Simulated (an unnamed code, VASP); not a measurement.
# Cross-check of Bi2Se3 (Paraguanajuatite) between VASP and the unnamed code

Aim: how closely do two programs agree when they are given the same cell, functional and k mesh?

Main program and level: unnamed code; plane waves, with VASP 6.6.1 beside it; single point at PBEsol.

### 1. The structure

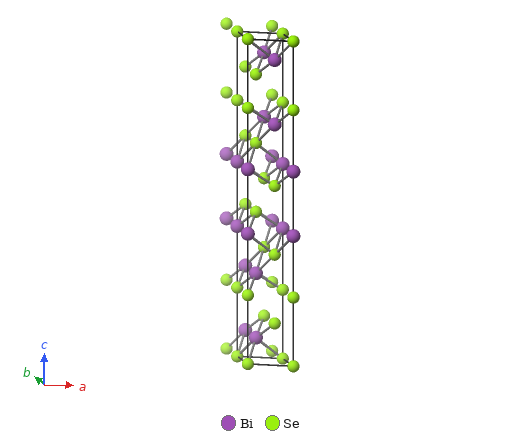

Start, viewed slightly off an axis; bismuth purple, selenium green. 1×2×1 cells are drawn. This picture shows the conventional cell, with its axes. Bonds to atoms that aren't drawn are left out. Some periodic images of atoms are drawn too.

### 2. VASP: single point, PBEsol

A single point gives forces, pressure and levels at one fixed geometry, so differences don't come from the geometry; what else differs is listed under the comparison.

Lines of VASP's logs that name or quote its potential files are left out.

INCAR reads:

```
SYSTEM = Bi2Se3
PREC = Accurate
ENCUT = 400
EDIFF = 1E-05
NELM = 100
ISMEAR = 0
SIGMA = 0.05
LREAL = .FALSE.
ALGO = Normal
GGA = PS
NBANDS = 30
LORBIT = 11
LWAVE = .FALSE.
LCHARG = .FALSE.
KPAR = 4
```

POSCAR reads:

```
Bi2Se3
1.0
    2.0715000000      1.1959810826      9.5453333333
   -2.0715000000      1.1959810826      9.5453333333
    0.0000000000     -2.3919621653      9.5453333333
Bi Se
2 3
Direct
    0.5992000000      0.5992000000      0.5992000000
    0.4008000000      0.4008000000      0.4008000000
    0.7883000000      0.7883000000      0.7883000000
    0.2117000000      0.2117000000      0.2117000000
    0.0000000000      0.0000000000      0.0000000000
```

KPOINTS reads:

```
Automatic mesh
0
Gamma
6 6 6
0 0 0
```

Potentials, in the order of the species: Bi_d and Se (PBE family, release 64).

Command:

```bash
$ mpirun -np 4 vasp_std
```

Numbers of over 12 decimals in the logs are rounded to 6 here.

The log of the run:

```text
[banner, memory and clock lines left out]
running    4 mpi-ranks, on    1 nodes
 distrk:  each k-point on    1 cores,    4 groups
 distr:  one band on    1 cores,    1 groups

 POSCAR found type information on POSCAR BiSe
 POSCAR found :  2 types and       5 ions
|                                                                             |
|               ----> ADVICE to this user running VASP <----                  |
|                                                                             |
|     You enforced a specific xc type in the INCAR file but a different       |
|     [... a line on the potential file left out ...]
|     I HOPE YOU KNOW WHAT YOU ARE DOING!                                     |
|                                                                             |

 LDA part: xc-table for (Slater+PW92), standard interpolation
 POSCAR, INCAR and KPOINTS ok, starting setup
 FFT: planning ... GRIDC
 FFT: planning ... GRID_SOFT
 FFT: planning ... GRID
 WAVECAR not read
 entering main loop
       N       E                     dE             d eps       ncg     rms          rms(c)
DAV:   1     0.423974404950E+03    0.42397E+03   -0.20080E+04  1920   0.138E+03
DAV:   2     0.263223653602E+02   -0.39765E+03   -0.38398E+03  2062   0.382E+02
DAV:   3    -0.208521715104E+02   -0.47175E+02   -0.45321E+02  2530   0.145E+02
DAV:   4    -0.227163194665E+02   -0.18641E+01   -0.18516E+01  2252   0.307E+01
DAV:   5    -0.227816370596E+02   -0.65318E-01   -0.65288E-01  2604   0.561E+00    0.506E+00
DAV:   6    -0.220500260070E+02    0.73161E+00   -0.11918E+00  2488   0.763E+00    0.318E+00
DAV:   7    -0.220452547295E+02    0.47713E-02   -0.32909E-01  2168   0.252E+00    0.159E+00
DAV:   8    -0.220466054885E+02   -0.13508E-02   -0.43737E-02  2524   0.113E+00    0.506E-01
DAV:   9    -0.220460320106E+02    0.57348E-03   -0.23115E-03  2424   0.447E-01    0.116E-01
DAV:  10    -0.220461056975E+02   -0.73687E-04   -0.12464E-03  2168   0.182E-01    0.479E-02
DAV:  11    -0.220461310178E+02   -0.25320E-04   -0.14745E-04  2076   0.726E-02    0.290E-02
DAV:  12    -0.220461427801E+02   -0.11762E-04   -0.30961E-05  1838   0.304E-02    0.731E-03
DAV:  13    -0.220461431275E+02   -0.34735E-06   -0.31405E-06  1140   0.153E-02
   1 F= -.22046143E+02 E0= -.22046125E+02  d E =-.363376E-04
```

OUTCAR, selected parts (step 2):

```text
ion  position               nearest neighbor table
   1  0.599  0.599  0.599-   4 2.85   4 2.85   4 2.85   5 3.07   5 3.07   5 3.07
   2  0.401  0.401  0.401-   3 2.85   3 2.85   3 2.85   5 3.07   5 3.07   5 3.07
   3  0.788  0.788  0.788-   2 2.85   2 2.85   2 2.85
   4  0.212  0.212  0.212-   1 2.85   1 2.85   1 2.85
   5  0.000  0.000  0.000-   1 3.07   1 3.07   2 3.07   2 3.07   1 3.07   2 3.07

  LATTYP: Found a trigonal (rhomboedric) cell.
 ALAT       =     9.8404710987
 COS(alpha) =     0.9113725833

 Subroutine GETGRP returns: Found 12 space group operations
 (whereof 12 operations were pure point group operations)

The static configuration has the point symmetry D_3d.

 Found     32 irreducible k-points:

   k-points           NKPTS =     32   k-points in BZ     NKDIM =     32   number of bands    NBANDS=     30

   dimension x,y,z NGX =    64 NGY =   64 NGZ =   64
   dimension x,y,z NGXF=   128 NGYF=  128 NGZF=  128

   ENCUT  =  400.0 eV  29.40 Ry    5.42 a.u.  16.05 16.05 16.05*2*pi/ulx,y,z

   NELECT =      48.0000    total number of electrons

 k-points in reciprocal lattice and weights: Automatic mesh
   0.00000000  0.00000000  0.00000000       0.005
   0.16666667  0.00000000 -0.00000000       0.028
   0.33333333 -0.00000000 -0.00000000       0.028
   0.50000000  0.00000000 -0.00000000       0.014
   0.16666667  0.16666667 -0.00000000       0.028
   0.33333333  0.16666667 -0.00000000       0.056
   0.50000000  0.16666667 -0.00000000       0.056
  -0.33333333  0.16666667  0.00000000       0.056
  -0.16666667  0.16666667  0.00000000       0.028
[...]
-0.33333333  0.50000000  0.33333333       0.028
   0.50000000  0.50000000  0.50000000       0.005

 average (electrostatic) potential at core
       1-106.1114       2-106.1114       3 -53.1365       4 -53.1365       5 -52.9749

 E-fermi :   4.8923

 k-point     1 :       0.0000    0.0000    0.0000
  band No.  band energies     occupation
    ...
     20       2.9563      2.00000
     21       2.9563      2.00000
     22       3.6252      2.00000
     23       3.6252      2.00000
     24       4.8220      1.95299
     25       4.9625      0.04701
     26       6.1853      0.00000
     27       6.1853      0.00000
     28       6.8998      0.00000
     29       7.5167      0.00000
    ...

 k-point     2 :       0.1667    0.0000   -0.0000
  band No.  band energies     occupation
    ...
     20       2.8624      2.00000
     21       3.5134      2.00000
     22       3.5262      2.00000
     23       3.7296      2.00000
     24       4.1503      2.00000
     25       6.1308      0.00000
     26       6.5510      0.00000
     27       6.8784      0.00000
     28       6.9776      0.00000
     29       7.5575      0.00000
    ...

 k-point     3 :       0.3333   -0.0000   -0.0000
  band No.  band energies     occupation
    ...
     20       2.0957      2.00000
     21       2.3901      2.00000
     22       3.3551      2.00000
     23       3.6058      2.00000
     24       4.2544      2.00000
     25       5.7903      0.00000
     26       6.8703      0.00000
     27       7.1372      0.00000
     28       7.8260      0.00000
     29       8.4955      0.00000
    ...

  Total       -0.3077894     -0.3077894     -0.2669714      0.0000000      0.0000000      0.0000000
  in kB       -3.4754623     -3.4754623     -3.0145584      0.0000000      0.0000000      0.0000000
  external PRESSURE =      -3.3218277 kB  Pullay stress =       0.0000000 kB

  energy-cutoff  :      400.00
  volume of cell :      141.89
      direct lattice vectors                 reciprocal lattice vectors
     2.071500000  1.195981083  9.545333333     0.241370987  0.139355604  0.034921078
    -2.071500000  1.195981083  9.545333333    -0.241370987  0.139355604  0.034921078
     0.000000000 -2.391962165  9.545333333     0.000000000 -0.278711209  0.034921078

 POSITION                                       TOTAL-FORCE (eV/Angst)
 -----------------------------------------------------------------------------------
      0.00000     -0.00000     17.15869         0.000000     -0.000000      0.191207
      0.00000     -0.00000     11.47731         0.000000      0.000000     -0.191207
      0.00000     -0.00000     22.57376         0.000000     -0.000000      0.096198
      0.00000     -0.00000      6.06224         0.000000      0.000000     -0.096198
      0.00000      0.00000      0.00000         0.000000     -0.000000     -0.000000
 -----------------------------------------------------------------------------------
    total drift:                               -0.000000     -0.000000      0.000000

  FREE ENERGIE OF THE ION-ELECTRON SYSTEM (eV)
  ---------------------------------------------------
  free  energy   TOTEN  =       -22.0461431275 eV

  energy  without entropy=      -22.0461067899  energy(sigma->0) =      -22.04612496

 total charge
# of ion       s       p       d       tot
------------------------------------------
    1        1.610   1.070   9.962  12.643
    2        1.610   1.070   9.962  12.643
    3        1.493   2.252   0.023   3.767
    4        1.493   2.252   0.023   3.767
    5        1.474   2.305   0.021   3.800
--------------------------------------------------
tot          7.680   8.949  19.992  36.621

[... 3 further parts left out ...]
```

The run ends at a pressure of -0.33 GPa, with forces up to 0.19 eV/Å.

### 3. The unnamed code: single point, PBEsol

The unnamed code runs on its default PAW (the set named soft_2) files.

The same cell, functional, mesh and smearing now go to the unnamed code, which takes its cutoff from its data sets.

input.yaml reads:

```yaml
crystal:
  lattice:
    - [2.0715, 1.1959810826, 9.5453333333]
    - [-2.0715, 1.1959810826, 9.5453333333]
    - [0.0, -2.3919621653, 9.5453333333]
  atoms:
    - { symbol: Bi, position: [0.5992, 0.5992, 0.5992] }
    - { symbol: Bi, position: [0.4008, 0.4008, 0.4008] }
    - { symbol: Se, position: [0.7883, 0.7883, 0.7883] }
    - { symbol: Se, position: [0.2117, 0.2117, 0.2117] }
    - { symbol: Se, position: [0.0, 0.0, 0.0] }
hamiltonian:
  xc: pbesol
  pseudopotentials: { kind: paw }
kpoints:
  mp_grid: { grid: [6, 6, 6] }
scf:
  occupations: { method: gaussian, width: 0.05 }
  n_extra_bands: 5
output:
  forces: true
  stress: true
  eigenvalues: true
```

Command:

```bash
$ dft run input.yaml --threads 2 --pin off --max-ram 4608MiB --backend cpu --events-out ev --progress --plain --runs-dir out
```

The log of the run:

```text
basis.fft_grid_basis auto: the FFT boxes are laid along the combinations [[1, 0, -1], [0, 1, -1], [0, 0, 1]] of the cell's own vectors, 4.143, 4.143 and 9.840 Å long. The dense box has 30×30×72 points. Along the cell's own vectors, as sized, it would have 72×72×72, 5.76 times as many. Of the 12 symmetry operations that the crystal satisfies within crystal.symmetry.tolerance (time reversal apart; of a slab, those that [...]
scf.n_extra_bands = 5 over 39 filled bands (N_el = 78.0): the run solves 44 bands
Engine: dft, aarch64-unknown-linux-gnu
Pseudopotentials: kind: paw
Pseudopotential: Bi, paw, valence charge 15, recommended cutoff 420 eV (normal), Bi.paw
Pseudopotential: Se, paw, valence charge 16, recommended cutoff 420 eV (normal), Se.paw
Functional definition: PBEsol
  exchange = pbesol_x
  correlation = pbesol_c
Crystal: 5 atoms, lattice volume = 141.890 Å³
Basis set: ecut = 420 eV, 2743 PW (Γ), FFT grids on a1−a3, a2−a3, a3, exchange–correlation on 60×60×144 points (8 copies of the dense FFT grid, shifted against one another)
Bands: 44, of which v1, the nominal top of the filled ones, is band 39 counted from 1 (38 counted from 0)
Symmetry: 12 space group operations
Space group: R-3m (ITA 166), of the structure as read, at distance tolerance 5.2e-5 Å
k-points: 32 of 216
Non-local potential: Bi, projectors of the file, l = 0: 2, l = 1: 2, l = 2: 2, l = 3: 2
Non-local potential: Se, projectors of the file, l = 0: 2, l = 1: 2, l = 2: 3, l = 3: 1
PAW form: soft (Blöchl's): semilocal exchange-correlation on the pseudo side does not see the compensation charge
PAW frozen core: Bi, regenerated for the run's functional, and the local potential with it (the file was generated under x = pbe(κ = 0.804, μ = 0.219515), c = pbe(β = 0.066725))
PAW frozen core: Se, regenerated for the run's functional, and the local potential with it (the file was generated under x = pbe(κ = 0.804, μ = 0.219515), c = pbe(β = 0.066725))
PAW one-centre angular grid: Bi, 590 points (default); XC on 64 Gauss nodes
PAW one-centre angular grid: Se, 590 points (default); XC on 64 Gauss nodes
Initial density: superposition of atomic densities (neutral atoms: chi_scale 0, normalization atom), corrected by the library's trained network
Initial wavefunctions: pseudopotential atomic-orbital guess
Functional: x = pbesol(κ = 0.804, μ = 0.123457), c = pbesol(β = 0.046)
SCF iter   1: F=—  HF=-40758.522968 eV  |F-HF|=—  |Δ(HF+E_count)|=         —  Δρ=3.17e-3  dr2=3.96e-2  ethr=1.77e-3  ⟨swp⟩=6.9  Hψ=5219  notcnv=0
preconditioner: auto → Resta (q_TF=auto, 2.469 Å⁻¹)  ε∞=4.9  [insulator: Δε(μ)=0.087 eV  Ē_g=8.356 eV  σ=0.050 eV  W_gap=0.78  n_scr=36 (ndim 8)  ℏωp=16.5 eV  f_vac=0.033  D(μ)=0.10/eV (n_scr^D=0)  ε∞_Penn≈4.9]
SCF iter   2: F=—  HF=-40758.513880 eV  |F-HF|=—  |Δ(HF+E_count)|=   9.09e-3  Δρ=1.31e-3  dr2=4.14e-3  ethr=5.07e-5  ⟨swp⟩=2.7  Hψ=2359  notcnv=0  defer=30
SCF iter   3: F=—  HF=-40758.513325 eV  |F-HF|=—  |Δ(HF+E_count)|=   5.56e-4  Δρ=6.74e-4  dr2=8.55e-4  ethr=5.31e-6  ⟨swp⟩=2.0  Hψ=1615  notcnv=0  defer=30
SCF iter   4: F=—  HF=-40758.513293 eV  |F-HF|=—  |Δ(HF+E_count)|=   3.12e-5  Δρ=2.24e-4  dr2=9.37e-5  ethr=1.10e-6  ⟨swp⟩=2.0  Hψ=2293  notcnv=0  defer=30
SCF iter   5: F=—  HF=-40758.513319 eV  |F-HF|=—  |Δ(HF+E_count)|=   2.56e-5  Δρ=8.84e-5  dr2=1.28e-5  ethr=1.20e-7  ⟨swp⟩=2.0  Hψ=2356  notcnv=0  defer=30
SCF iter   6: F=—  HF=-40758.513328 eV  |F-HF|=—  |Δ(HF+E_count)|=   8.77e-6  Δρ=2.19e-5  dr2=1.01e-6  ethr=1.65e-8  ⟨swp⟩=2.0  Hψ=2499  notcnv=0  defer=30
SCF iter   7: F=—  HF=-40758.513329 eV  |F-HF|=—  |Δ(HF+E_count)|=   6.80e-7  Δρ=9.05e-6  dr2=1.54e-7  ethr=1.30e-9  ⟨swp⟩=2.0  Hψ=2626  notcnv=0  defer=30
SCF iter   8: F=-40758.513329 eV  HF=-40758.513329 eV  |F-HF|=8.43e-9  |Δ(HF+E_count)|=   1.75e-7  Δρ=2.30e-6  dr2=8.23e-9  ethr=1.28e-10  ⟨swp⟩=8.6  Hψ=5986  notcnv=0
SCF 1 converged in 8 iterations: F = -40758.513329 eV  dr2 = 8.23e-9
  greatest PAW one-centre occupation: 1.000 electrons in one spin orbital (limit 2), on the Se atom at site 3 (counted from 0), in its partial waves of l = 2
SCF converged after 8 iterations
Free energy (F): -40758.513329 eV
Harris-Foulkes:  -40758.513329 eV  (|F-HF|=8.43e-9)
Internal energy: -40758.513295 eV  (E = F + TS)
E sigma→0 (E₀):  -40758.513312 eV
Entropy (-TS):   -0.000033 eV (-0.007 meV/atom)
Fermi energy:    9.000516 eV
--- Per-component energies (eV) ---
  E_band       = -1350.725940
  E_kinetic    = 957.390003
  E_local      = -10369.157454  (includes V_loc(G=0)·N_el)
  E_nonlocal   = -650.085973
  E_hartree    = 4607.662597
  E_xc         = -611.455161
  E_vxc        = -583.340087  (∫ρ·V_xc dr)
  E_paw        = -26621.692873  (= ΣΔE_a)
  E_vpaw       = 79.145577  (= ΣTr[D̂ρ^β])
  E_aug_tail   = -0.002711  (compensation charges beyond the density's cutoff)
  E_ewald      = -8074.376580
  E_core_change = 3.204856  (= ΣΔE_core)
  E_smearing   = -0.000033  (= −TS)
  E_closure    = 0.000000  (closes the sum)
  Σ components = -40758.513329   (vs F -40758.513329, Δ=0.00e0)
--- Forces (eV/Å), atoms counted from 1 ---
  atom   1  Bi     0.00000000    -0.00000000     0.17880356
  atom   2  Bi     0.00000000     0.00000000    -0.17880356
  atom   3  Se     0.00000000    -0.00000000     0.07985012
  atom   4  Se     0.00000000     0.00000000    -0.07985012
  atom   5  Se     0.00000000     0.00000000    -0.00000000
  max |Σ_I F_I| component: 1.39e-17 eV/Å
--- Stress (GPa, compression-positive) ---
       -0.360969       0.000000       0.000000
        0.000000      -0.360969      -0.000000
        0.000000      -0.000000      -0.312423
  P = ⅓ Tr σ = -0.3448 GPa (-3.448 kbar)
--- Band table (eV; the first three rows and the last of 32) ---
  k-point 0: bands = [... 35 lower, 7.0635, 7.7305, 7.7305, 8.9287, 9.0723, 10.2953, 10.2953, 11.0095, ... 1 higher]
  k-point 1: bands = [... 35 lower, 7.6239, 7.6311, 7.8309, 8.2565, 10.2434, 10.6618, 10.9866, 11.0864, ... 1 higher]
  k-point 2: bands = [... 35 lower, 6.4977, 7.4600, 7.7110, 8.3617, 9.9018, 10.9778, 11.2478, 11.9348, ... 1 higher]
  k-point 31: bands = [... 35 lower, 7.3599, 7.5608, 7.5608, 8.4546, 9.5158, 10.6084, 10.6084, 10.9416, ... 1 higher]
```

Elapsed: 6.1 s, on 2 threads of Arm Neoverse V2, shared host; peak memory 0.49 GiB; 12 s of CPU time.

The run ends at a pressure of -0.34 GPa, with forces up to 0.18 eV/Å.

### 4. Differences

Known differences besides the PAW data sets themselves: the data sets hold 78 valence electrons in the unnamed code (default PAW (the set named soft_2) files) and 48 in VASP; the cutoff is 420 eV in the unnamed code and 400 eV in VASP; the unnamed code makes its cores anew for this functional, VASP keeps those of its PBE data sets; VASP leaves aspherical gradient terms in its spheres out (LASPH is not set), the unnamed code keeps them. Total energies have different zeros and are not compared.

Compared:

```csv
quantity,unnamed code,VASP,difference
pressure (GPa),-0.34,-0.33,-0.01
gap on the k mesh (eV),0.144,0.141,+0.003
```

Forces (eV/Å; atoms numbered as in POSCAR):

```csv
atom,"unnamed code x, y, z","VASP x, y, z"
Bi1,"0.000, 0.000, 0.179","0.000, 0.000, 0.191"
Bi2,"0.000, 0.000, -0.179","0.000, 0.000, -0.191"
Se3,"0.000, 0.000, 0.080","0.000, 0.000, 0.096"
Se4,"0.000, 0.000, -0.080","0.000, 0.000, -0.096"
Se5,"0.000, 0.000, 0.000","0.000, 0.000, 0.000"
```

The forces differ by 7.5 meV/Å r.m.s., which is 9.6 % of the r.m.s. force of 0.08 eV/Å (both taken over all components). The unnamed code's pressure holds a Pulay correction of 0.02 GPa; VASP's holds none.

### 5. What came out

* r.m.s. force difference (single point, PBEsol): 7.5 meV/Å

What this shows: The r.m.s. force difference is 7.5 meV/Å (single point, PBEsol), within the 12 meV/Å picked in this series as the mark of a large difference. 1 further run on this material is not shown. Differences of this kind measure data sets and numerical settings, not the functional's error against experiment.

[Lines on the potential files, build, host, timing and source positions are cut from VASP's logs without a mark.]

[Logs are printed without paths, hosts, clocks, repeated set-up lines and the standing remarks that a program may print on its own settings, such as how far it seeks lower states.]

[Hosts, paths, dates, database ids (printed as entryN), source tags and the programs' standing remarks are cut or masked in the printed files.]
